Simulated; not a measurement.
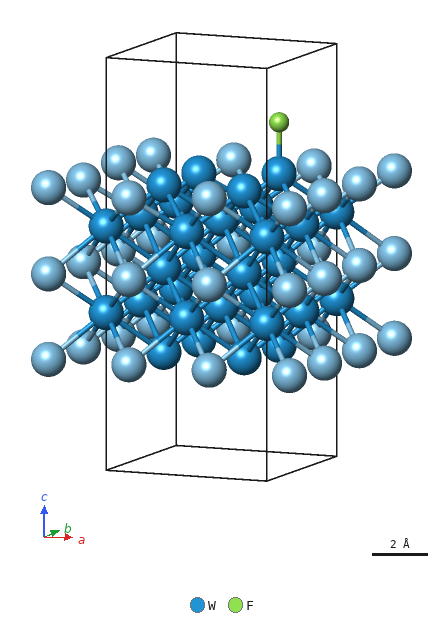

Figure 1. The structure as given in the input (ball-and-stick view of the cell of the calculation, with the vacuum cut short, seen slightly off an axis; neighbours outside the cell are drawn fainter). An atom can appear more than once, as a periodic image.

Single-point calculation, with input and output: W20F (part 1 of 2)

System: W20F (slab, 21 atoms in the cell).
Method: DFT PBE, scalar-relativistic, plane waves, PAW, no spin polarisation.

The structure derives from an entry of the Crystallography Open Database. It belongs to a series of runs on one base structure; here: F at a top W site, density for the difference. Figures and captions count atoms from 1; the log counts them from 0 in places.

What the program printed
```
Warning: checkpoint.read: spin treatment differs: saved collinear, current unpolarized; the saved charge density seeds this run and the saved magnetisation is not carried: this deck is unpolarised; the saved density holds an absolute magnetisation of 6.7e-4 μB; saved orbitals and DFT+U occupations are not carried; the saved PAW projector densities are carried summed over spin
Engine: dft, x86_64-unknown-linux-gnu
Pseudopotentials: kind: paw
Pseudopotential: W, paw, valence charge 14, recommended cutoff 420 eV (normal), W.paw
Pseudopotential: F, paw, valence charge 7, recommended cutoff 420 eV (normal), F.paw
Functional definition: PBE
  parameter kappa = 0.804
  parameter beta = 0.06672455060314922
  exchange = pbe_x(kappa = kappa, mu = beta*pi^2/3)
  correlation = pbe_c(beta = beta)
Crystal: 21 atoms, lattice volume = 1167.065 Å³
Basis set: ecut = 600 eV, 38959 PW (Γ), exchange–correlation on 108×108×480 points (8 copies of the dense FFT grid, shifted against one another)
Bands: 173, of which v1, the nominal top of the filled ones, is band 144 counted from 1 (143 counted from 0)
Symmetry: 8 space group operations
Space group: P4mm (ITA 99), of the structure as read, at distance tolerance 1.1e-4 Å
k-points: 6 of 16
Non-local potential: W, projectors of the file, l = 0: 3, l = 1: 2, l = 2: 2, l = 3: 1
Non-local potential: F, projectors of the file, l = 0: 2, l = 1: 2, l = 2: 1
PAW form: soft (Blöchl's): semilocal exchange-correlation on the pseudo side does not see the compensation charge
PAW one-centre angular grid: W, 590 points (default); XC on 64 Gauss nodes
PAW one-centre angular grid: F, 110 points (default); XC on 64 Gauss nodes
Initial density: read from a saved state, or passed on in memory by an earlier SCF of this step, an earlier step, the calling program or the single point that the run made first
Initial wavefunctions: pseudopotential atomic-orbital guess
Functional: x = pbe(κ = 0.804, μ = 0.2195149727645171), c = pbe(β = 0.06672455060314922)
iter 1 solved again at ethr=4.24e-7 eV; its pass at ethr=3.10e-3 eV (dr2=1.22e-3 eV) is discarded
SCF iter   1: F=—  HF=-208485.476359 eV  |F-HF|=—  |Δ(HF+E_count)|=         —  Δρ=1.92e-6  dr2=1.78e-8  ethr=4.24e-7  p=-0.063 e·Å  D=-9.79e-3 V/Å  ΔV_dip=0.28 eV  dr2_dipole=3.73e-10  V_vac-E_F(+/−)=4.54/4.26 eV  ⟨swp⟩=5.2  Hψ=8324  notcnv=0
efield: sawtooth ramp at fractional position 0.9800 (handed on by an earlier solve), width 0.0400; the density the first Hamiltonian is built on has a dipole p = -0.063 e·Å; the dipole correction subtracts the counter field D = -9.79e-3 V/Å, which shifts the + side's vacuum level by +0.28 eV against the − side's; the planar-averaged density in the ramp window peaks in size at 3.5e-8 e/Å³
eigensolver tolerance schedule: the retry pair's looser diagonalisation over-reported the residual by 68220.35 of it (diagonalisation noise at an unbounded share of the residual, at the tolerance the schedule requests for it); recorded, not acted on — ethr = c·dr2/N_el stays at c = 1.0e-1
preconditioner: auto → LDOS  [metal: Δε(μ)=0.006 eV  Ē_g=4.410 eV  σ=0.100 eV  W_gap=0.04  n_scr=182 (ndim 8)  ℏωp=12.2 eV  f_vac=0.637  D(μ)=26.46/eV (n_scr^D=158)  β→1.0]
SCF iter   2: F=—  HF=-208485.477456 eV  |F-HF|=—  |Δ(HF+E_count)|=   1.10e-3  Δρ=2.19e-6  dr2=2.96e-8  ethr=6.21e-12  p=-0.063 e·Å  D=-9.79e-3 V/Å  ΔV_dip=0.28 eV  dr2_dipole=6.05e-11  V_vac-E_F(+/−)=4.54/4.26 eV  ⟨swp⟩=16.8  Hψ=7039  notcnv=0
SCF iter   3: F=-208485.477456 eV  HF=-208485.477456 eV  |F-HF|=1.14e-9  |Δ(HF+E_count)|=  9.02e-10  Δρ=1.03e-6  dr2=4.33e-9  ethr=6.21e-12  p=-0.063 e·Å  D=-9.79e-3 V/Å  ΔV_dip=0.28 eV  dr2_dipole=1.12e-10  V_vac-E_F(+/−)=4.54/4.26 eV  ⟨swp⟩=2.5  Hψ=3331  notcnv=0
SCF 1 converged in 3 iterations: F = -208485.477456 eV  dr2 = 4.33e-9
  greatest PAW one-centre occupation: 1.000 electrons in one spin orbital (limit 2), on the W atom at site 19 (counted from 0), in its partial waves of l = 0
SCF converged after 3 iterations
Free energy (F): -208485.477456 eV
Harris-Foulkes:  -208485.477456 eV  (|F-HF|=1.14e-9)
Internal energy: -208485.345145 eV  (E = F + TS)
E sigma→0 (E₀):  -208485.411301 eV
Entropy (-TS):   -0.132311 eV (-6.301 meV/atom)
Fermi energy:    3.080381 eV
Dipole field:    D = -0.009788 V/Å  (p = -0.063127 e·Å, saw-weighted, corrected)
Work function:   Φ+ = 4.5438 eV   Φ− = 4.2640 eV
Levels:          The Fermi level and band energies are counted from a zero that moves with the ramp; work functions are not
--- Per-component energies (eV) ---
  E_band       = -7077.281109
  E_kinetic    = 9150.103156
  E_local      = -459776.667826  (includes V_loc(G=0)·N_el)
  E_nonlocal   = 102.779305
  E_hartree    = 225424.253166
  E_xc         = -5385.451458
  E_vxc        = -4834.266364  (∫ρ·V_xc dr)
  E_paw        = -171450.478498  (= ΣΔE_a)
  E_vpaw       = -2564.862981  (= ΣTr[D̂ρ^β])
  E_aug_tail   = -0.000032  (compensation charges beyond the density's cutoff)
  E_efield     = 0.000309  (sawtooth field / dipole correction)
  E_vefield    = -2.870192  (∫n·V_field dr)
  E_ewald      = 193450.116731
  E_smearing   = -0.132311  (= −TS)
  E_closure    = 0.000000  (closes the sum)
  Σ components = -208485.477456   (vs F -208485.477456, Δ=0.00e0)
--- Forces (eV/Å), atoms counted from 1 ---
  atom   1  W      0.00000000     0.00000000     1.56379999
  atom   2  W      0.00000000    -0.00000000     1.53760129
  atom   3  W      0.00000000     0.00000000     1.53760129
  atom   4  W      0.00000000    -0.00000000     1.50465674
  atom   5  W      0.00379416     0.00379416    -1.53677682
  atom   6  W      0.00379416    -0.00379416    -1.53677682
  atom   7  W     -0.00379416     0.00379416    -1.53677682
  atom   8  W     -0.00379416    -0.00379416    -1.53677682
  atom   9  W     -0.00000000     0.00000000    -0.00791970
  atom  10  W      0.00000000     0.00000000     0.00846658
  atom  11  W      0.00000000     0.00000000     0.00846658
  atom  12  W      0.00000000     0.00000000     0.01998612
  atom  13  W     -0.00294532    -0.00294532    -0.00326335
  atom  14  W     -0.00294532     0.00294532    -0.00326335
  atom  15  W      0.00294532    -0.00294532    -0.00326335
  atom  16  W      0.00294532     0.00294532    -0.00326335
  atom  17  W     -0.00000000     0.00000000    -0.00525015
  atom  18  W     -0.00000000     0.00000000    -0.00280545
  atom  19  W      0.00000000    -0.00000000    -0.00280545
  atom  20  W     -0.00000000     0.00000000    -0.00299940
  atom  21  F      0.00000000    -0.00000000     0.00130169
  max |Σ_I F_I| component: 6.05e-5 eV/Å
--- Band table (eV; the first three rows and the last of 6) ---
  k-point 0: bands = ["-71.2628", "-70.9811", "-70.9582", "-70.9325", "-70.9128", "-70.9003", "-70.8931", "-70.8905", "-70.8821", "-70.7617", "-70.7479", "-70.7479", "-70.7399", "-70.7233", "-70.6848", "-70.6834", "-70.6834", "-70.6752", "-70.6677", "-70.6033", "-35.9494", "-35.7579", "-35.7323", "-35.7323", "-35.6703", "-35.6644", "-35.6644", "-35.5180", "-35.5180", "-35.4923", "-35.4235", "-35.4109", "-35.4104", "-35.4104", "-35.3743", "-35.3743", "-35.3346", "-35.2727", "-35.2532", "-35.2532",
      "-35.1825", "-35.1824", "-35.1824", "-35.1687", "-35.1687", "-35.1288", "-35.1099", "-35.0869", "-35.0869", "-35.0674", "-35.0200", "-35.0200", "-34.9823", "-34.9409", "-34.9409", "-34.9314", "-34.9281", "-34.9205", "-34.9205", "-34.8949", "-34.8828", "-34.8738", "-34.8697", "-34.8359", "-34.7809", "-34.7469", "-34.7469", "-34.6813", "-34.6813", "-34.6654", "-34.6573", "-34.6573", "-34.6139", "-34.6042", "-34.5823", "-34.5823", "-34.4781", "-34.4781", "-34.4753", "-34.4753",
      "-21.1265", "-5.6609", "-3.9444", "-3.5202", "-2.8434", "-2.8434", "-2.6081", "-2.5758", "-2.5432", "-2.5432", "-2.3068", "-2.2096", "-2.1540", "-1.9979", "-1.9785", "-1.9785", "-1.5669", "-1.1651", "-1.1325", "-1.1142", "-1.1114", "-1.0868", "-0.8407", "-0.7063", "-0.2254", "-0.2254", "-0.1883", "0.0185", "0.0185", "0.1649", "0.1945", "0.1945", "0.2269", "0.5237", "0.5237", "0.6768", "0.7585", "0.7925", "0.9074", "0.9218",
      "0.9218", "1.2743", "1.2743", "1.6294", "1.7030", "1.7066", "1.8666", "2.0195", "2.0195", "2.0458", "2.0458", "2.1418", "2.1999", "2.1999", "2.4273", "2.4273", "2.8194", "2.8431", "2.8431", "3.0552", "3.0740", "3.0799", "3.0865", "3.1645", "3.1645", "3.3311", "3.4191", "3.4191", "4.1035", "4.1268", "4.2970", "4.2970", "4.5922", "4.5922", "4.6401", "4.6401", "4.7185", "4.7317", "4.7777", "4.7939",
      "4.8360", "4.8360", "4.8822", "4.9251", "4.9251", "5.2503", "5.2507", "5.3411", "5.4644", "5.4644", "5.4948", "5.6800", "5.7637"]
```

The run behind this (21 atoms in its input, 3 SCF iterations) took 83 s of wall time on 4 threads of Intel Xeon 6975P-C (Granite Rapids), with a peak memory of 5.6 GiB. Command: `dft run input.yaml --threads 4 --pin off --max-ram 8847MiB --backend cpu --events-out ev --progress --plain --runs-dir out`. The host was shared with other jobs. The program was a development build.
